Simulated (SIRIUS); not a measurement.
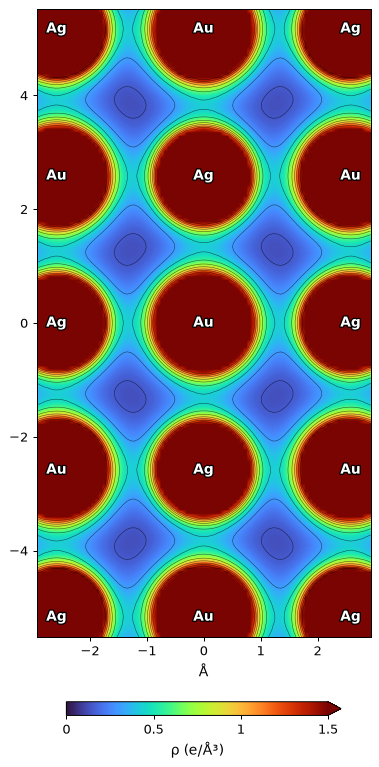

*AgAu. Total electron density on the (010) plane of the conventional cell.*

Space group Fm-3m; a structure from a database of computed crystals, not necessarily the ambient phase; a generated structure, not necessarily the stable one.

The calculation used SIRIUS 7.12.0, Kohn-Sham DFT of a periodic cell, PBE, all-electron FP-LAPW.

```cif
data_structure
_symmetry_space_group_name_H-M 'P 1'
_symmetry_Int_Tables_number 1
_cell_length_a 5.1676
_cell_length_b 5.1676
_cell_length_c 5.1676
_cell_angle_alpha 90.000
_cell_angle_beta 90.000
_cell_angle_gamma 90.000
_cell_volume 137.99
loop_
_atom_site_label
_atom_site_type_symbol
_atom_site_fract_x
_atom_site_fract_y
_atom_site_fract_z
_atom_site_occupancy
Ag1 Ag 0.50000 0.00000 0.00000 1
Ag2 Ag 0.00000 0.50000 0.00000 1
Ag3 Ag 0.00000 0.00000 0.50000 1
Ag4 Ag 0.50000 0.50000 0.50000 1
Au1 Au 0.00000 0.00000 0.00000 1
Au2 Au 0.50000 0.50000 0.00000 1
Au3 Au 0.50000 0.00000 0.50000 1
Au4 Au 0.00000 0.50000 0.50000 1
```

Describe what can be read from this map.

Answer. The section cuts through Ag and Au sites. Ag–Au (2.58 Å): the density is about 0.43 e/Å³ at the midpoint. Between the atoms the lowest density in this plane is 0.13 e/Å³.

A run of the PBE single point behind this (2 atoms in its input) needed 3 min (wall time) on one thread of Intel Xeon Platinum 8175M (Skylake/Cascade Lake). The host was shared with other jobs, which can slow a run.
